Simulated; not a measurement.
# Infrared lines of Ca₃PN

Ca₃PN (space group Pm3̄m, No. 221), a = 4.605 Å. Zone-centre modes computed with LDA by linear response. Each line is drawn with a width of 10 cm⁻¹, chosen for the plot; the lines are those of transverse modes, and the longitudinal ones of polar modes lie higher.

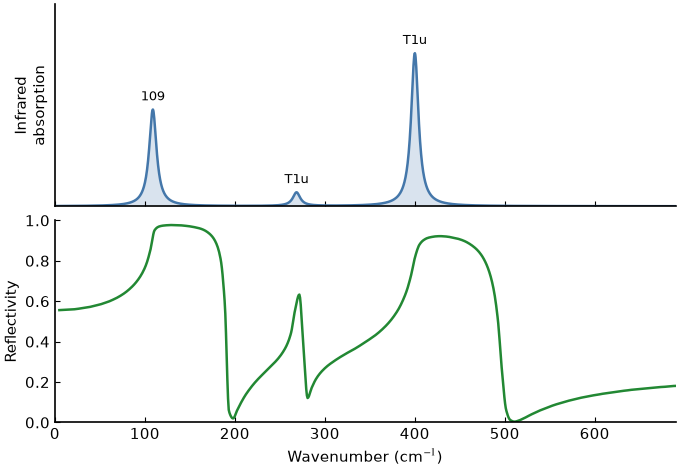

Of the 15 modes at the zone centre three are acoustic. The other 12 lie at four frequencies. In the infrared spectrum the T1u mode at 400.1 cm⁻¹ is the strongest. The crystal has a centre of inversion, so no mode shows in both spectra. The mode at 107 cm⁻¹ has next to no strength in either spectrum. The vibrations raise the dielectric constant from 9.12 (electrons alone) to 47.0. More than 80 % of the light is reflected from about 105 to 185 cm⁻¹ and from about 400 to 480 cm⁻¹: reststrahlen bands. The reflectivity treats each mode as an oscillator whose damping is assumed to be 2 % of its frequency.

The run (DFPT phonons and Raman tensors, LDA, Ca3PN, 5 atoms, k-mesh 6×6×6, cutoff 979.6 eV) took 3.1 min on 8 threads of Arm Neoverse V2, shared host.
